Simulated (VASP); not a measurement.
# Zone-centre vibrations of LiBr

LiBr, cubic, space group Fm3̄m (No. 225), with a = 5.309 Å. Zone-centre modes computed with LDA in VASP (14 × 14 × 14 k-points), at the computed lattice constants. Each line is drawn with a width of 6 cm⁻¹, chosen for the plot; the lines are those of transverse modes, and the longitudinal ones of polar modes lie higher.

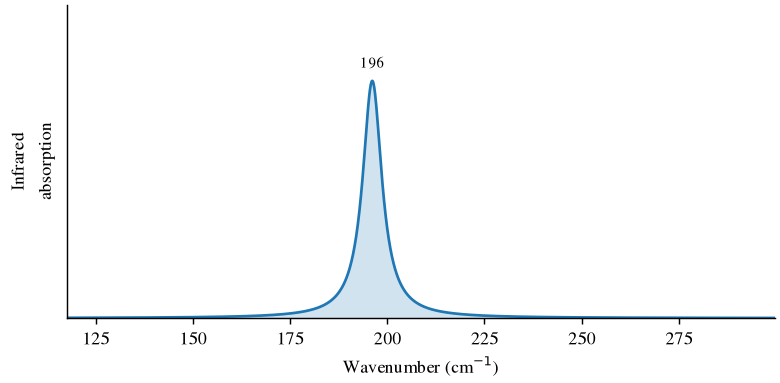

With two atoms in the primitive cell there are 3 optical modes. The two transverse ones lie at 196.1 cm⁻¹; the longitudinal one is lifted by its electric field.

Run time: 13 min on 4 MPI ranks of AMD EPYC 7R43 (Zen 3), shared host (VASP, DFPT phonons and dielectric response, LDA, LiBr, 2 atoms, k-mesh 14×14×14, cutoff 700 eV).
